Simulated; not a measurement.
## Run report: BaTiO$_{3}$, single-point calculation

BaTiO$_{3}$ (Cm, 10 atoms in the cell), computed with DFT r2SCAN+U, scalar-relativistic, plane waves, PAW, Ueff = 4 eV on Ti d, no spin polarisation.

The structure derives from an entry of the Crystallography Open Database. It belongs to a series of runs on one base structure; here: mode 1 (-34.8 1/cm) frozen in, largest displacement -0.400 A. Figures and captions count atoms from 1; the log counts them from 0 in places.

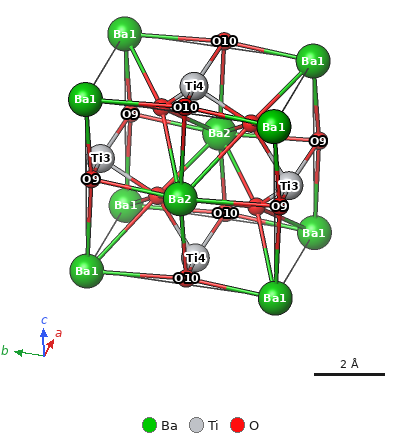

The structure as given in the input (ball-and-stick view of the cell of the calculation, seen at an oblique angle; atoms are numbered from 1 in the order of the input). An atom can appear more than once, as a periodic image.

### The input
```yaml
crystal:
  lattice:
    - [0.0, -2.8424767306, -2.8480072403]
    - [-3.9951440287, 2.8424767306, -2.8480072403]
    - [3.9951440287, 2.8424767306, -2.8480072403]
  atoms:
    - { symbol: Ba, position: [0.9955938989, 0.9988900081, 0.9967038909] }
    - { symbol: Ba, position: [0.9955938989, 0.4988900081, 0.4967038909] }
    - { symbol: Ti, position: [0.4864246425, 1.0253741413, 0.4610505011] }
    - { symbol: Ti, position: [0.4864246425, 0.5253741413, 0.9610505011] }
    - { symbol: O, position: [0.5052865987, 0.7025825259, 0.8027040727] }
    - { symbol: O, position: [0.5052865987, 0.2025825259, 0.3027040727] }
    - { symbol: O, position: [0.5045657043, 0.7282378643, 0.2836712913] }
    - { symbol: O, position: [0.5045657043, 0.2282378643, 0.7836712913] }
    - { symbol: O, position: [0.0119091556, -0.0255460297, 0.5301117341] }
    - { symbol: O, position: [0.0119091556, 0.4744539703, 0.0301117341] }
basis:
  ecutwfc: 500
kpoints:
  mp_grid: { grid: [6, 4, 4] }
hamiltonian:
  xc: r2scan
  hubbard: { sites: [{ species: Ti, l: d, u_eff: 4.0 }] }
scf:
  occupations: { method: gaussian, width: 0.05 }
output:
  forces: true
  stress: true
  eigenvalues: true
  write_density: true
  write_potential: true
  elf: true
  volumetric_format: npy
```

Launched with:
```bash
dft run input.yaml --threads 2 --pin off --max-ram 5120MiB --backend cpu --events-out ev --progress --plain --runs-dir out
```

### What the program printed
```
Ba: projections on atomic orbitals take those of the free atom [Kr 4d10] 5s2 5p6 6s2, of charge +0.00 (hamiltonian.pseudopotentials.projection_atoms); the dataset's partial waves leave at most 9.7e-6 of an orbital's norm unspanned inside its sphere
Ti: projections on atomic orbitals take those of the free atom [Ne] 3s2 3p6 3d2 4s2, of charge +0.00 (hamiltonian.pseudopotentials.projection_atoms); the dataset's partial waves leave at most 4.1e-7 of an orbital's norm unspanned inside its sphere
O: projections on atomic orbitals take those of the free atom [He] 2s2 2p4, of charge +0.00 (hamiltonian.pseudopotentials.projection_atoms); the dataset's partial waves leave at most 1.9e-8 of an orbital's norm unspanned inside its sphere
Engine: dft, x86_64-unknown-linux-gnu
Pseudopotentials: kind: paw
Pseudopotential: Ba, paw, valence charge 10, recommended cutoff 500 eV (meta_gga), Ba.paw
Pseudopotential: Ti, paw, valence charge 12, recommended cutoff 500 eV (meta_gga), Ti.paw
Pseudopotential: O, paw, valence charge 6, recommended cutoff 500 eV (meta_gga), O.paw
Functional definition: r2SCAN
  parameter k0 = 0.174
  parameter k1 = 0.065
  parameter a1 = 4.9479
  exchange = r2scan_x(k0 = k0, k1 = k1, a1 = a1)
  correlation = r2scan_c
Crystal: 10 atoms, lattice volume = 129.369 Å³
Basis set: ecut = 500 eV, 3291 PW (Γ), exchange–correlation on 120×180×180 points (64 copies of the dense FFT grid, shifted against one another)
Bands: 50, of which v1, the nominal top of the filled ones, is band 40 counted from 1 (39 counted from 0)
Symmetry: 2 space group operations
Space group: P1 (ITA 1), of the structure as read, at distance tolerance 5.1e-5 Å
k-points: 52 of 96 (time reversal used)
Non-local potential: Ba, projectors of the file, l = 0: 3, l = 1: 2, l = 2: 2, l = 3: 2
Non-local potential: Ti, projectors of the file, l = 0: 3, l = 1: 2, l = 2: 3, l = 3: 1
Non-local potential: O, projectors of the file, l = 0: 2, l = 1: 2, l = 2: 1
PAW form: soft (Blöchl's): semilocal exchange-correlation on the pseudo side does not see the compensation charge
PAW frozen core: Ba, regenerated for the run's functional (the file was generated under x = pbe(κ = 0.804, μ = 0.2195149727645171), c = pbe(β = 0.06672455060314922))
PAW frozen core: Ti, regenerated for the run's functional (the file was generated under x = pbe(κ = 0.804, μ = 0.2195149727645171), c = pbe(β = 0.06672455060314922))
PAW frozen core: O, regenerated for the run's functional (the file was generated under x = pbe(κ = 0.804, μ = 0.2195149727645171), c = pbe(β = 0.06672455060314922))
PAW one-centre angular grid: Ba, 302 points (default); XC on 160 Gauss nodes
PAW one-centre angular grid: Ti, 590 points (default); XC on 160 Gauss nodes
PAW one-centre angular grid: O, 302 points (default); XC on 160 Gauss nodes
Initial density: superposition of atomic densities (chi_scale 0.1, normalization cell, long waves of neutral atoms under a Hubbard term (reshape's long-wave potential 0.00 eV rms, cloud 2.81 Å wide))
Initial wavefunctions: pseudopotential atomic-orbital guess
Functional: x = r2scan, c = r2scan; τ floored in thin density (d = 2e-4 eV/Å³)
SCF iter   1: F=—  HF=-20350.153544 eV  |F-HF|=—  |Δ(HF+E_count)|=         —  Δρ=7.27e-2  dr2=4.65e0  dr2_τ=1.72e0  ethr=3.10e-3  ⟨swp⟩=7.9  Hψ=11502  notcnv=0  defer=6
preconditioner: auto → Resta (q_TF=auto, 2.518 Å⁻¹)  ε∞=4.4  [insulator: Δε(μ)=4.005 eV  Ē_g=13.782 eV  σ=0.050 eV  W_gap=1.00  n_scr=38 (ndim 8)  ℏωp=25.3 eV  f_vac=0.000  D(μ)=0.00/eV (n_scr^D=0)  ε∞_Penn≈4.4]
SCF iter   2: F=—  HF=-20350.815698 eV  |F-HF|=—  |Δ(HF+E_count)|=   6.62e-1  Δρ=3.70e-2  dr2=1.37e0  dr2_τ=1.04e-1  ethr=3.10e-3  ⟨swp⟩=3.0  Hψ=5535  notcnv=0  defer=213
SCF iter   3: F=—  HF=-20350.969788 eV  |F-HF|=—  |Δ(HF+E_count)|=   1.54e-1  Δρ=1.64e-2  dr2=3.09e-1  dr2_τ=5.05e-2  ethr=1.71e-3  ⟨swp⟩=3.1  Hψ=4451  notcnv=0  defer=213
SCF iter   4: F=—  HF=-20350.930758 eV  |F-HF|=—  |Δ(HF+E_count)|=   3.90e-2  Δρ=4.60e-3  dr2=1.93e-2  dr2_τ=1.50e-3  ethr=3.86e-4  ⟨swp⟩=3.2  Hψ=5209  notcnv=0  defer=208
SCF iter   5: F=—  HF=-20350.933699 eV  |F-HF|=—  |Δ(HF+E_count)|=   2.94e-3  Δρ=2.30e-3  dr2=5.91e-3  dr2_τ=8.48e-4  ethr=2.42e-5  ⟨swp⟩=2.0  Hψ=4405  notcnv=0  defer=208
SCF iter   6: F=—  HF=-20350.932579 eV  |F-HF|=—  |Δ(HF+E_count)|=   1.12e-3  Δρ=5.08e-4  dr2=2.68e-4  dr2_τ=3.71e-5  ethr=7.38e-6  ⟨swp⟩=2.0  Hψ=3850  notcnv=0  defer=208
SCF iter   7: F=—  HF=-20350.932654 eV  |F-HF|=—  |Δ(HF+E_count)|=   7.53e-5  Δρ=1.21e-4  dr2=1.80e-5  dr2_τ=2.15e-6  ethr=3.35e-7  ⟨swp⟩=2.0  Hψ=3836  notcnv=0  defer=208
SCF iter   8: F=—  HF=-20350.932660 eV  |F-HF|=—  |Δ(HF+E_count)|=   6.17e-6  Δρ=2.92e-5  dr2=1.14e-6  dr2_τ=8.44e-8  ethr=2.25e-8  ⟨swp⟩=2.0  Hψ=4196  notcnv=0  defer=208
SCF iter   9: F=-20350.932660 eV  HF=-20350.932660 eV  |F-HF|=2.20e-8  |Δ(HF+E_count)|=   5.24e-8  Δρ=6.50e-6  dr2=4.97e-8  dr2_τ=6.38e-9  ethr=1.25e-10  ⟨swp⟩=16.5  Hψ=24817  notcnv=0
SCF 1 converged in 9 iterations: F = -20350.932660 eV  dr2 = 4.97e-8
  greatest PAW one-centre occupation: 1.004 electrons in one spin orbital (limit 2), on the Ti atom at site 3 (counted from 0), in its partial waves of l = 1
```

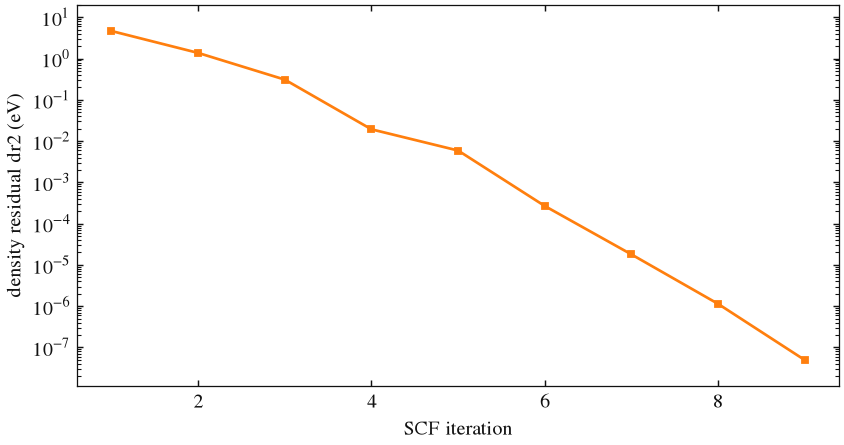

Convergence of the self-consistent field: density residual dr2 against the SCF iteration. The residual falls at every step.

```
SCF converged after 9 iterations
Free energy (F): -20350.932660 eV
Harris-Foulkes:  -20350.932660 eV  (|F-HF|=2.20e-8)
Internal energy: -20350.932660 eV  (E = F + TS)
E sigma→0 (E₀):  -20350.932660 eV
Fermi energy:    12.494320 eV
--- Per-component energies (eV) ---
  E_band       = -358.201511
  E_kinetic    = 1987.146225
  E_local      = -4652.189849  (includes V_loc(G=0)·N_el)
  E_nonlocal   = 415.173871
  E_hartree    = 1846.151277
  E_xc         = -954.335618
  E_vxc        = -1214.973043  (∫ρ·V_xc dr)
  E_hubbard    = 7.058168  (on-site DFT+U / exact-exchange correction)
  E_vhub       = 4.204004  (the Hubbard potential's part of the band-sum identity)
  E_paw        = -13585.483488  (= ΣΔE_a)
  E_vpaw       = -664.399257  (= ΣTr[D̂ρ^β])
  E_aug_tail   = 0.006452  (compensation charges beyond the density's cutoff)
  E_vtau       = 74.517931  (kinetic-family band-sum trace: ∫τ·v_τ [+ j·A + Jᵃ·Aᵃ] dr)
  E_ewald      = -5413.901970
  E_core_change = -0.557728  (= ΣΔE_core)
  E_smearing   = -0.000000  (= −TS)
  E_closure    = 0.000000  (closes the sum)
  Σ components = -20350.932660   (vs F -20350.932660, Δ=0.00e0)
--- Forces (eV/Å), atoms counted from 1 ---
  atom   1  Ba    -0.67262321     0.00021527    -0.04390377
  atom   2  Ba    -0.67262321     0.00021527    -0.04390377
  atom   3  Ti    32.04812551     0.00031599     0.88594244
  atom   4  Ti    32.04812551     0.00031599     0.88594244
  atom   5  O    -29.70503767     0.00020728    -1.95277384
  atom   6  O    -29.70503767     0.00020728    -1.95277384
  atom   7  O     -0.83319176    -0.53660123     0.55564013
  atom   8  O     -0.83319176    -0.53660123     0.55564013
  atom   9  O     -0.83723567     0.53582035     0.55508669
  atom  10  O     -0.83723567     0.53582035     0.55508669
  max |Σ_I F_I| component: 8.47e-5 eV/Å
--- Stress (GPa, compression-positive) ---
      103.475294       0.000180       6.755007
        0.000180       8.046076      -0.010643
        6.755018      -0.010643       7.813779
  P = ⅓ Tr σ = 39.7784 GPa (397.784 kbar)
--- Band table (eV; the first three rows and the last of 52) ---
  k-point 0: bands = ["-48.3350", "-48.3328", "-25.9121", "-25.8750", "-23.0440", "-23.0012", "-22.9999", "-22.9961", "-15.6200", "-15.4150", "-7.6582", "-7.2083", "-6.6952", "-6.6706", "-6.5262", "-6.2873", "-0.7175", "-0.5127", "-0.5109", "-0.2796", "-0.1890", "-0.1364", "4.2248", "4.3782", "5.0524", "5.0744", "5.4351", "6.9264", "7.2930", "8.1733", "8.2007", "8.2836", "8.7281", "8.9768", "8.9785", "9.0729", "9.4877", "9.8234", "10.0002", "10.0525", "14.4237", "15.0841", "15.5496", "15.7358", "16.3873", "16.4720", "16.5390", "16.8091", "16.8920", "17.3846"]
  k-point 1: bands = ["-48.3347", "-48.3331", "-25.9068", "-25.8805", "-23.0379", "-23.0072", "-22.9998", "-22.9967", "-15.5868", "-15.4416", "-7.6284", "-7.3325", "-6.7613", "-6.7087", "-6.4083", "-6.3010", "-0.6105", "-0.4660", "-0.4628", "-0.2038", "-0.1809", "-0.1073", "4.3628", "4.4929", "4.9583", "4.9958", "5.5936", "6.5880", "7.3840", "7.9698", "8.1492", "8.1869", "8.7955", "8.8904", "9.0020", "9.0054", "9.2199", "9.7680", "9.7792", "9.9633", "14.6163", "15.3913", "15.5438", "15.8963", "16.2296", "16.5233", "16.5834", "16.9630", "17.2171", "17.3856"]
  k-point 2: bands = ["-48.3340", "-48.3340", "-25.8937", "-25.8937", "-23.0228", "-23.0228", "-22.9982", "-22.9982", "-15.5110", "-15.5110", "-7.5244", "-7.5244", "-6.7637", "-6.7637", "-6.3284", "-6.3284", "-0.4892", "-0.4892", "-0.3372", "-0.3372", "-0.0255", "-0.0255", "4.6941", "4.6941", "4.7575", "4.7575", "6.0071", "6.0071", "7.5615", "7.5615", "8.1203", "8.1203", "8.6688", "8.6688", "9.0723", "9.0723", "9.3871", "9.3871", "9.7847", "9.7847", "15.0775", "15.0775", "15.7369", "15.7369", "16.6159", "16.6159", "17.2236", "17.2236", "17.2995", "17.2995"]
  k-point 51: bands = ["-48.3329", "-48.3328", "-25.9121", "-25.8708", "-23.0453", "-23.0445", "-23.0439", "-22.9962", "-15.4150", "-15.4032", "-7.5591", "-7.2084", "-6.6955", "-6.5649", "-6.5604", "-6.5261", "-0.7179", "-0.5602", "-0.5569", "-0.2795", "-0.1365", "0.0727", "4.2253", "4.3786", "5.1399", "5.1512", "5.4350", "5.8956", "7.1064", "7.2950", "7.9205", "7.9804", "8.2842", "8.7278", "8.7445", "8.7461", "9.0719", "9.4876", "9.8233", "10.5029", "15.7350", "15.9052", "16.3390", "16.3884", "16.5390", "16.5592", "16.6925", "17.4438", "17.7967", "17.9365"]
Occupation matrices written to [file]
```

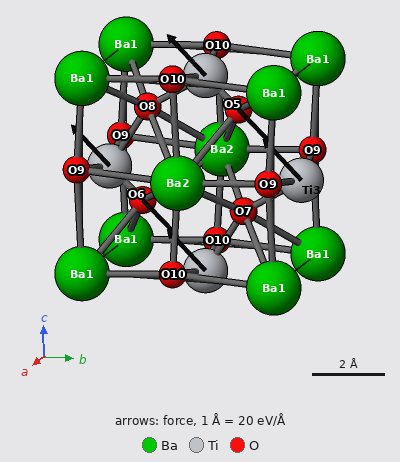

Forces on the atoms as black arrows (ball-and-stick view of the cell of the calculation, seen slightly off an axis; atoms are numbered from 1 in the order of the input); the smallest are left out. The largest act on Ti3, Ti4 (32.06 eV/Å); O5, O6 (29.77 eV/Å). The geometry is not a stationary point of this energy.

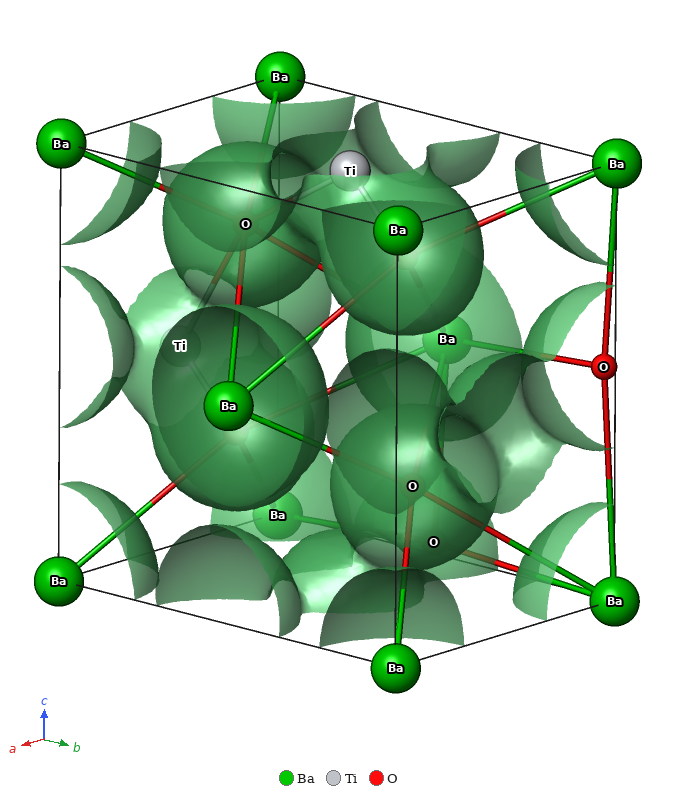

Isosurface of the valence charge density (pseudo) at 0.3 e/Å³ (green), seen at an oblique angle. Sticks mark near contacts. The outline is the calculation cell. At this value the density is joined into sheets; it holds about 85 % of the electrons treated as valence (semicore included). It is pinched off along the Ba–O (2.65 Å), Ba–O (2.71 Å) and Ba–O (2.82 Å) contacts. On the grid the lowest density along these lines, outside the cores, is 3.8 e/Å³ (Ti–O, 1.34 Å), 0.25 e/Å³ (Ba–O, 2.65 Å), 0.22 e/Å³ (Ba–O, 2.71 Å) and 0.15 e/Å³ (Ba–O, 2.82 Å). The fields are those of the smooth PAW valence density.

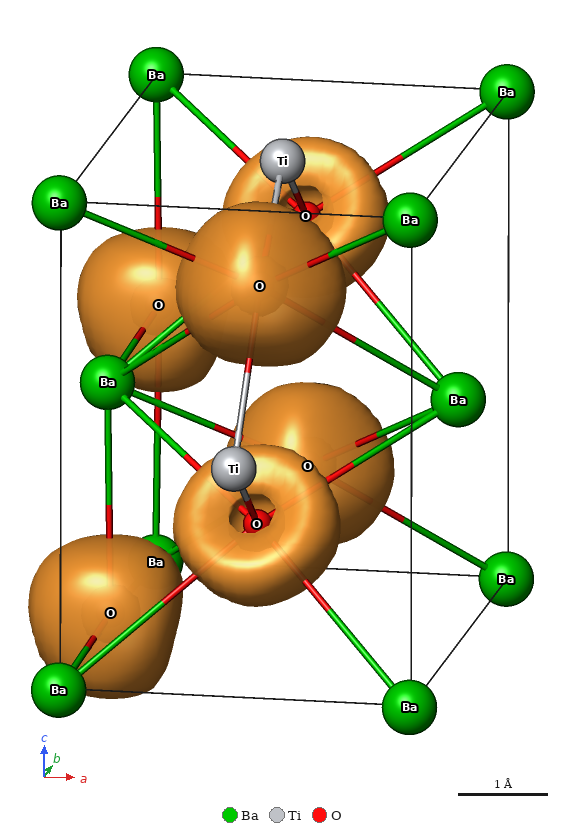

Isosurface of the electron localisation function at 0.65 (orange), seen slightly off an axis. Only the valence region is drawn (cores and ρ < 0.01 e/Å³ removed). Sticks mark near contacts. The outline is the calculation cell. Profiles from the grid: Ti–O (1.34 Å): the ELF is about 0.45 at the midpoint. Ba–O (2.65 Å): the ELF is about 0.15 at the midpoint (a contact without a shared pair).

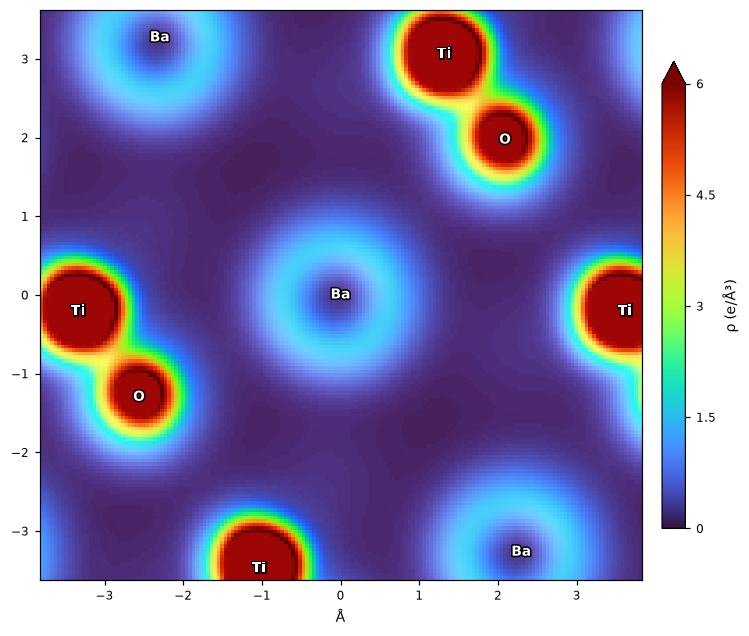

Valence electron density on the (111) plane of the calculation cell. The section cuts through Ba, Ti and O sites. Ti–O (1.34 Å): the density is about 3.9 e/Å³ at the midpoint. Ba–O (2.87 Å): ρ at the midpoint is about 0.17 e/Å³, with its minimum of 0.14 e/Å³ about 1.6 Å from Ba. Away from the nuclei the density in this plane falls to 0.04 e/Å³ at its lowest.

### Summary

```tsv
quantity	value
outcome	converged
space group (tolerance 0.01 Å)	Cm (8)
electrons treated	80
free energy	−20350.9327 eV
Fermi energy	12.494 eV
gap on the k-point mesh	3.86 eV
pressure	39.78 GPa
largest force (length of the vector)	32.060 eV/Å
hardware	2 threads of AMD EPYC (Zen 5), 32 GiB of memory available, shared host
wall time	22 s (CPU time 43 s)
peak memory	1.1 GiB
```
